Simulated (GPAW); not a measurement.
InCl (Cmcm), Cl K edge of atom 3, with 1 In at 2.82 Å and 4 In at 3.16 Å (distorted square pyramidal, site symmetry m2m). Method: GPAW, LDA, full core hole (charged cell), 16-atom cell with 7.9 Å between holes, 2×2×2 k points, dipole transitions, Gaussian full width 0.9 eV up to 4 eV, rising linearly to 3.5 eV at 25 eV.

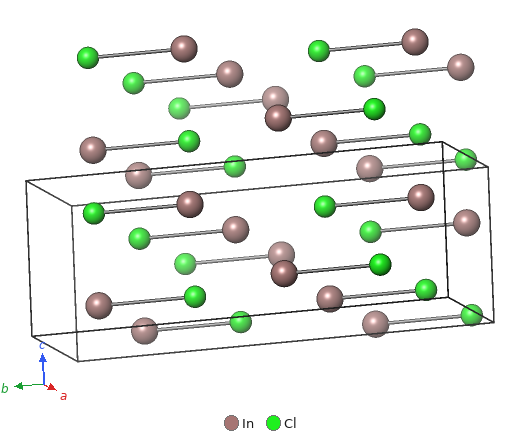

The structure (indium brown, chlorine green). 2×1×2 conventional cells are drawn. Some periodic images of atoms are drawn too.

```xyz
4
Lattice="2.1634 -6.1076 0.0000 2.1634 6.1076 0.0000 0.0000 0.0000 4.4337" Properties=species:S:1:pos:R:3 pbc="T T T"
In    2.1634   -1.3400    1.1084
In    2.1634    1.3400    3.3253
Cl    2.1634    4.1584    3.3253
Cl    2.1634   -4.1584    1.1084
```

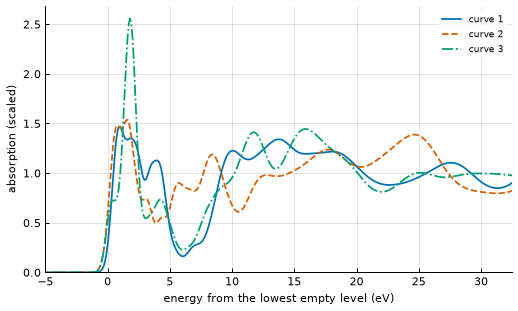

Energy from the lowest empty level; a common scale on which the isotropic spectrum has a mean of 1 over the first 20 eV.

The curves are for the electric vector along different Cartesian axes of the cell as given, averaged over the symmetry-equivalent atoms. Which is which?

Curve 1: along x, main maxima 1.0 eV (1.47), 10.1 eV (1.23) and 13.8 eV (1.34). Curve 2: along y, main maxima 0.8 eV (1.48), 1.6 eV (1.54) and 17.7 eV (1.24). Curve 3: along z, main maxima 1.8 eV (2.56), 11.7 eV (1.41) and 15.9 eV (1.44). A K edge sees empty p states on the absorber. Each direction probes the empty orbitals that point along it. The mesh is coarse (0.44 Å⁻¹ between points), so small maxima may be mesh ripples. The structure is a computed Materials Project entry and may be a hypothetical form.

Run times and hardware (GPAW, LDA, InCl, cutoff 430 eV), all on 4 MPI ranks of Arm Neoverse N1, shared host:

| run | atoms | k-mesh | spectrum's k-mesh | empty bands | core hole | wall time |
| --- | --- | --- | --- | --- | --- | --- |
| SCF | 4 | 6×6×6 | – | – | – | 35 s |
| core-level spectrum | 16 | 2×2×2 | 2×2×2 | 281 | FCH | 11 min |

[Banner, clock and machine lines of the logs are left out without a mark of their own.]

[Logs are printed without paths, hosts, clocks, repeated set-up lines and the standing remarks that a program may print on its own settings, such as how far it seeks lower states.]

[Hosts, paths, dates, database ids (printed as entryN), source tags and the programs' standing remarks are cut or masked in the printed files.]

[Lists of maxima count a maximum above −3 eV only where it reaches 4 % of the highest in the window and stands out from its surroundings by 2 % of it (1.5 % where it reaches 55 %); shoulders and weaker maxima are passed over, and of the rest the first, up to two pre-edge ones and the few strongest are named.]
